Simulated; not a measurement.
# SiH₄ (singlet): the correlation ladder at distance H1–H2 along a hydrogen transfer = 0.887 Å, 6-31G, part 2 of 2

Gaussian basis; 6-31G, core rule «outside noble gas», up to 5 orbitals frozen. Earlier steps stand in the parts before.

## 14. CASSCF and MRCISD+Q, 8 electrons in 8 orbitals

in.yaml

```yaml
crystal:
  periodic: [false, false, false]
  atoms:
    - {symbol: H, position_ang: [-2.424341, 0.054876, 0.000000]}
    - {symbol: H, position_ang: [-1.537341, 0.054876, 0.000000]}
    - {symbol: Si, position_ang: [0.091659, 0.054876, 0.000000]}
    - {symbol: H, position_ang: [0.703839, -0.819409, 1.090012]}
    - {symbol: H, position_ang: [0.703839, -0.819409, -1.090012]}
basis:
  gaussian: {orbitals: 6-31G}
correlation: {method: fic_mrcisd_q, electrons: outside_noble_gas, active_space: {window: {electrons: 8, orbitals: 8}, shells: [{species: H, l: s, shell: 1}, {species: Si, l: s, shell: 3}, {species: Si, l: p, shell: 3}]}}
```

The run is started by

```
dft run in.yaml --threads 1 --pin off --events-out ev --progress --plain --max-ram 2393MiB
```

The program printed, shortened:

```text
Functional definition: HF
  name "HF"
  cite "Fock, Z. Phys. 61, 126 (1930) doi:10.1007/BF01340294"
  parent pbe
[...]
451 factors; integrals over basis functions are off by at most 7.7e-8 eV
[...]
mean field -7919.64345479 eV, -291.0415288363 hartree, gradient 1.6e-6 eV, S^2 0.000000; 0 other end points of the search recorded, 0 dependent functions left out; unrestricted orbitals would lower it
reference -7919.64345479 eV, -291.0415288363 hartree; 9, 9 occupied and 12, 12 virtual orbitals, 451 factors
state -7921.70272422 eV, -291.1172055922 hartree
contracted CI cycle   1: correlation 0.00000000 eV, 0.0000000000 hartree, residual 5.62e0 eV
contracted CI cycle   2: correlation -0.64815593 eV, -0.0238192913 hartree, residual 1.45e0 eV
contracted CI cycle   3: correlation -0.68590698 eV, -0.0252066166 hartree, residual 3.36e-1 eV
contracted CI cycle   4: correlation -0.68798895 eV, -0.0252831277 hartree, residual 9.68e-2 eV
contracted CI cycle   5: correlation -0.68817074 eV, -0.0252898081 hartree, residual 2.45e-2 eV
contracted CI cycle   6: correlation -0.68818259 eV, -0.0252902437 hartree, residual 6.83e-3 eV
contracted CI cycle   7: correlation -0.68818348 eV, -0.0252902766 hartree, residual 1.88e-3 eV
contracted CI cycle   8: correlation -0.68818355 eV, -0.0252902789 hartree, residual 5.30e-4 eV
state -7921.70272422 eV, -291.1172055922 hartree; corrected -7922.40285166 eV, -291.1429348010 hartree
Total energy: -7922.40285166 eV, -291.1429348010 hartree
Checks for a lower state left out: starts, orbital_swaps
```

It took 3.2 s on 1 thread of Arm Neoverse V1, shared host.

From the report: 2,500 determinants; active occupations 1.98, 1.97, 1.97, 1.88, 0.12, 0.03, 0.03, 0.02.

## 15. CASSCF and NEVPT4(SD), 8 electrons in 8 orbitals

in.yaml: that of step 14 with these lines changed.

```diff
@@ -10,2 +10,2 @@
   gaussian: {orbitals: 6-31G}
-correlation: {method: fic_mrcisd_q, electrons: outside_noble_gas, active_space: {window: {electrons: 8, orbitals: 8}, shells: [{species: H, l: s, shell: 1}, {species: Si, l: s, shell: 3}, {species: Si, l: p, shell: 3}]}}
+correlation: {method: fic_nevpt4_sd, electrons: outside_noble_gas, active_space: {window: {electrons: 8, orbitals: 8}, shells: [{species: H, l: s, shell: 1}, {species: Si, l: s, shell: 3}, {species: Si, l: p, shell: 3}]}}
```

The command is unchanged.

The program printed:

```text
Functional definition: HF
  name "HF"
  cite "Fock, Z. Phys. 61, 126 (1930) doi:10.1007/BF01340294"
  parent pbe
  exchange = exact_x
  correlation = 0
451 factors; integrals over basis functions are off by at most 7.7e-8 eV
mean field evaluation 1: about -7919.2262 eV, gradient 8.3e0 eV
mean field evaluation 2: about -7919.2270 eV, gradient 8.3e0 eV
mean field evaluation 4: about -7919.6420 eV, gradient 4.1e-1 eV
mean field evaluation 8: about -7919.6435 eV, gradient 1.6e-6 eV
mean field -7919.64345479 eV, -291.0415288363 hartree, gradient 1.6e-6 eV, S^2 0.000000; 0 other end points of the search recorded, 0 dependent functions left out; unrestricted orbitals would lower it
reference -7919.64345479 eV, -291.0415288363 hartree; 9, 9 occupied and 12, 12 virtual orbitals, 451 factors
state -7921.70272422 eV, -291.1172055922 hartree
state -7921.70272422 eV, -291.1172055922 hartree; corrected -7922.37612650 eV, -291.1419526696 hartree
Total energy: -7922.37612650 eV, -291.1419526696 hartree
Checks for a lower state left out: starts, orbital_swaps
```

Wall time 3.1 s (1 thread of Arm Neoverse V1, shared host).

From the report: 2,500 determinants; active occupations 1.98, 1.97, 1.97, 1.88, 0.12, 0.03, 0.03, 0.02.

## 16. CASSCF and NEVPT2, 8 electrons in 8 orbitals

in.yaml: that of step 15 with these lines changed.

```diff
@@ -10,2 +10,2 @@
   gaussian: {orbitals: 6-31G}
-correlation: {method: fic_nevpt4_sd, electrons: outside_noble_gas, active_space: {window: {electrons: 8, orbitals: 8}, shells: [{species: H, l: s, shell: 1}, {species: Si, l: s, shell: 3}, {species: Si, l: p, shell: 3}]}}
+correlation: {method: sc_nevpt2, electrons: outside_noble_gas, active_space: {window: {electrons: 8, orbitals: 8}, shells: [{species: H, l: s, shell: 1}, {species: Si, l: s, shell: 3}, {species: Si, l: p, shell: 3}]}}
```

The command is unchanged.

The program printed:

```text
Functional definition: HF
  name "HF"
  cite "Fock, Z. Phys. 61, 126 (1930) doi:10.1007/BF01340294"
  parent pbe
  exchange = exact_x
  correlation = 0
451 factors; integrals over basis functions are off by at most 7.7e-8 eV
mean field evaluation 1: about -7919.2262 eV, gradient 8.3e0 eV
mean field evaluation 2: about -7919.2270 eV, gradient 8.3e0 eV
mean field evaluation 4: about -7919.6420 eV, gradient 4.1e-1 eV
mean field evaluation 8: about -7919.6435 eV, gradient 1.6e-6 eV
mean field -7919.64345479 eV, -291.0415288363 hartree, gradient 1.6e-6 eV, S^2 0.000000; 0 other end points of the search recorded, 0 dependent functions left out; unrestricted orbitals would lower it
reference -7919.64345479 eV, -291.0415288363 hartree; 9, 9 occupied and 12, 12 virtual orbitals, 451 factors
state -7921.70272422 eV, -291.1172055922 hartree
state -7921.70272422 eV, -291.1172055922 hartree; corrected -7922.21252625 eV, -291.1359404712 hartree
Total energy: -7922.21252625 eV, -291.1359404712 hartree
Checks for a lower state left out: starts, orbital_swaps
```

It took 2.4 s on 1 thread of Arm Neoverse V1, shared host.

From the report: 2,500 determinants; active occupations 1.98, 1.97, 1.97, 1.88, 0.12, 0.03, 0.03, 0.02.

## 17. Full CI

in.yaml: that of step 16 with these lines changed.

```diff
@@ -10,2 +10,2 @@
   gaussian: {orbitals: 6-31G}
-correlation: {method: sc_nevpt2, electrons: outside_noble_gas, active_space: {window: {electrons: 8, orbitals: 8}, shells: [{species: H, l: s, shell: 1}, {species: Si, l: s, shell: 3}, {species: Si, l: p, shell: 3}]}}
+correlation: {method: fci, electrons: outside_noble_gas}
```

Same command.

The program printed:

```text
Functional definition: HF
  name "HF"
  cite "Fock, Z. Phys. 61, 126 (1930) doi:10.1007/BF01340294"
  parent pbe
  exchange = exact_x
  correlation = 0
451 factors; integrals over basis functions are off by at most 7.7e-8 eV
mean field evaluation 1: about -7919.2262 eV, gradient 8.3e0 eV
mean field evaluation 2: about -7919.2270 eV, gradient 8.3e0 eV
mean field evaluation 4: about -7919.6420 eV, gradient 4.1e-1 eV
mean field evaluation 8: about -7919.6435 eV, gradient 1.6e-6 eV
mean field -7919.64345479 eV, -291.0415288363 hartree, gradient 1.6e-6 eV, S^2 0.000000; 0 other end points of the search recorded, 0 dependent functions left out; unrestricted orbitals would lower it
mean field evaluation 16: about -7919.8596 eV, gradient 3.8e-1 eV
5 core orbitals not correlated: weight in the atoms' cores, before any rotation towards them, 1.000 or more for the frozen orbitals, at most 0.000 for the correlated occupied ones
reference -7919.64345479 eV, -291.0415288363 hartree; 4, 4 occupied and 12, 12 virtual orbitals, 451 factors
state -7922.41663232 eV, -291.1434412308 hartree
Total energy: -7922.41663232 eV, -291.1434412308 hartree
```

Run time: 5.5 s. Hardware: 1 thread of Arm Neoverse V1, shared host.

From the report: 1,656,848 determinants, symmetry A'.

## 18. Natural occupations

Natural occupations of the FCI state about the gap (report; correlated orbitals 1 to 10): 1.977, 1.967, 1.960, 1.865, 0.120, 0.039, 0.028, 0.019, 0.007, 0.005. The count of effectively unpaired electrons, Σ n²(2 − n)², is 0.14; a single determinant of this spin has 0.

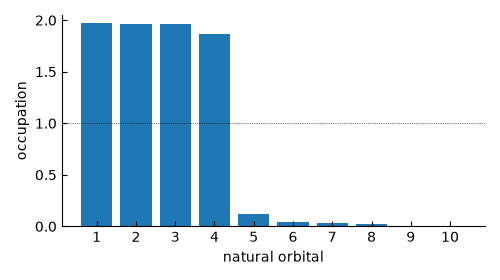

Natural occupations of the FCI state.

## 19. All levels against the top one

The yardstick is full CI for this spin, exact in this basis with these frozen cores. Rows without a time come out of other runs: HF, MP2 and CCSD of CCSD(T), CCSDT of CCSDT(Q), CASSCF and MRCISD of the multireference runs.

Differences are taken before rounding.

```tsv
method	energy from the lowest RHF (kcal/mol)	from FCI (kcal/mol)	time
RHF	0.00	+63.95	
UHF	-5.15	+58.81	
RMP2	-43.58	+20.37	
UMP2	-41.99	+21.96	
CISD	-59.13	+4.83	0.36 s
RCCSD	-62.64	+1.31	
UCCSD	-61.80	+2.15	
RCCSD(T)	-63.55	+0.40	0.27 s
UCCSD(T)	-63.12	+0.83	0.73 s
BCCD(T)	-63.55	+0.41	0.33 s
RCCSDT	-63.88	+0.07	
UCCSDT	-63.84	+0.11	
CISDTQ	-63.82	+0.13	0.85 s
RCCSDT(Q)	-63.93	+0.02	0.69 s
UCCSDT(Q)	-63.92	+0.03	3.3 s
RCCSDTQ	-63.95	0.00	3.4 s
UCCSDTQ	-63.94	+0.01	29 s
CASSCF pair	-13.58	+50.37	
NEVPT2 pair	-47.96	+15.99	0.27 s
MRCISD pair	-60.76	+3.19	
MRCISD+Q pair	-63.92	+0.03	0.42 s
CASSCF valence	-47.49	+16.46	
NEVPT2 valence	-59.25	+4.71	2.4 s
NEVPT4(SD) valence	-63.02	+0.93	3.1 s
MRCISD valence	-63.36	+0.59	
MRCISD+Q valence	-63.63	+0.32	3.2 s
FCI	-63.95	0	5.5 s
```

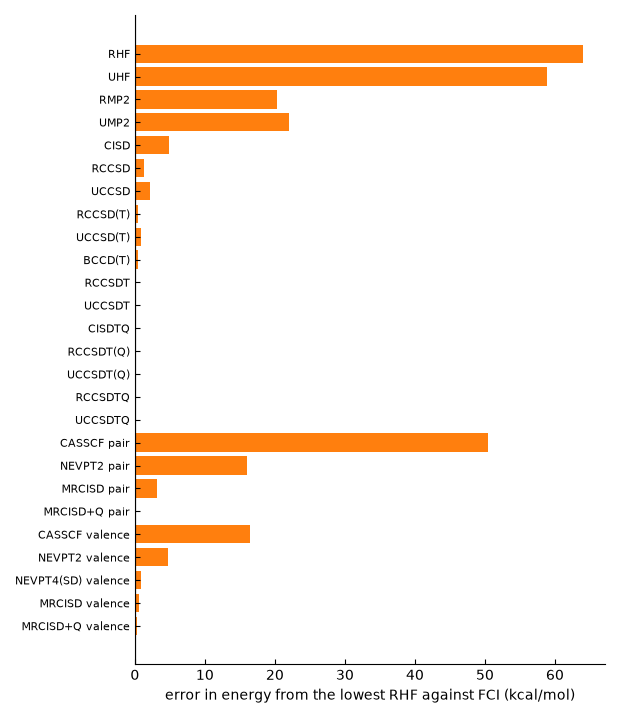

How far each level lands from FCI.

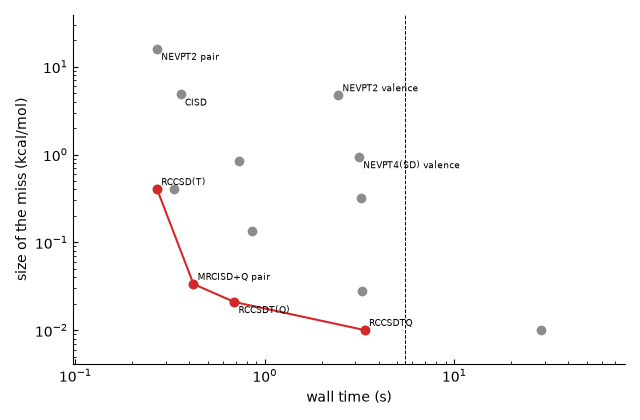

Miss against cost. Red marks the levels that no quicker level drawn beats (of those quicker than the yardstick), and the dashed line is the time of FCI. Only those levels and the largest misses are named. Misses under 0.01 kcal/mol are drawn at that value. Times are from a shared host. Runs this short are mostly start-up, so their order is noise.

## 20. Results

What follows sums up all 2 parts.

```
                         quantity                                                                                                                                                             value
         FCI below the RHF energy                                                                                                                                                        -2.7732 eV
                    RMP2 from FCI                                                                                                                                                   +20.37 kcal/mol
                    UMP2 from FCI                                                                                                                                                   +21.96 kcal/mol
                   RCCSD from FCI                                                                                                                                                    +1.31 kcal/mol
                RCCSD(T) from FCI                                                                                                                                                    +0.40 kcal/mol
                UCCSD(T) from FCI                                                                                                                                                    +0.83 kcal/mol
               RCCSDT(Q) from FCI                                                                                                                                                    +0.02 kcal/mol
               UCCSDT(Q) from FCI                                                                                                                                                    +0.03 kcal/mol
             NEVPT2 pair from FCI                                                                                                                                                   +15.99 kcal/mol
           MRCISD+Q pair from FCI                                                                                                                                                    +0.03 kcal/mol
          NEVPT2 valence from FCI                                                                                                                                                    +4.71 kcal/mol
levels within 1 kcal/mol (43 meV)  RCCSD(T), UCCSD(T), BCCD(T), RCCSDT, UCCSDT, CISDTQ, RCCSDT(Q), UCCSDT(Q), RCCSDTQ, UCCSDTQ, MRCISD+Q pair, NEVPT4(SD) valence, MRCISD valence, MRCISD+Q valence
                    T1 diagnostic                                                                                                                                                             0.018
   effectively unpaired electrons                                                                                                                                                              0.14
```

**Reading.** RCCSD(T) lands +0.40 kcal/mol from the yardstick (0.6 % of the correlation energy). One determinant dominates. Of the multireference levels listed MRCISD+Q pair comes nearest in total energy (+0.03 kcal/mol), which doesn't show that its space is the better one. These misses are within one basis, not against nature.
